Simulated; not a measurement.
# InNi₂SbO₆ seen along its three axes

InNi₂SbO₆, trigonal, space group R3 (No. 146), with a = 5.202 Å and c = 13.966 Å. The picture shows the structure after relaxing cell and atoms with PBEsol.

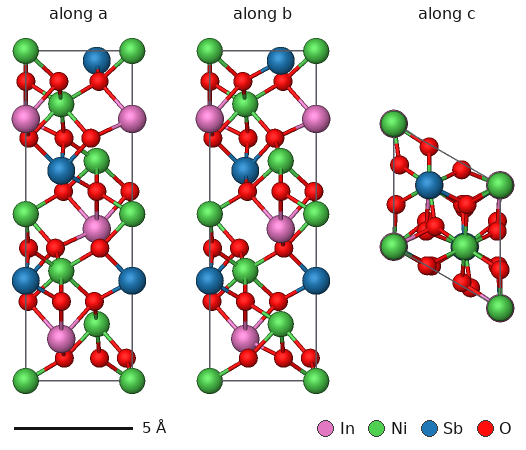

Down c the outline of the cell is a rhombus with angles of 60° and 120°, 5.20 Å on a side. The other two views show the cell's height c = 13.97 Å.

Atoms that lie behind one another merge in such a view: the 46 balls drawn show at 36 places down a, 36 places down b and 24 places down c.

Cost of the run (cell relaxation, PBEsol, spin-polarised, InNi2SbO6, 10 atoms, k-mesh 6×6×6, cutoff 1333.4 eV): 6.6 min of wall time on 4 threads of Intel Xeon 6975P-C (Granite Rapids), shared host.
